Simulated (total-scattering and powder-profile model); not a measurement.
# A simulated diffractometer scan of CsCdBr₃

CsCdBr₃ in the hexagonal space group P6₃/mmc; a = 7.861 Å and c = 6.726 Å. The scan is simulated, not measured: kinematic lines for Co Kα₁ and Kα₂ radiation, an instrument's peak width, crystallites of 40 nm and a microstrain of 0.1 %, a background and counting noise; each point is the mean of four steps.

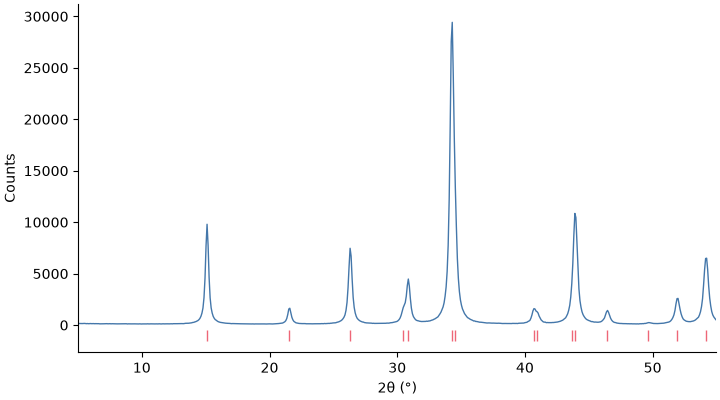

The ticks mark the lines that reach 0.4 % of the strongest. Of the 12 that reach 3 % of the strongest, ten form maxima of their own and two merge with neighbours. The highest peak, at 34.29°, is (201) with d = 3.037 Å. Kα₂ sets a second peak of half the height beside each line, 0.13° higher for (220) at 54.2°, where a line is 0.40° wide, so that the two merge.
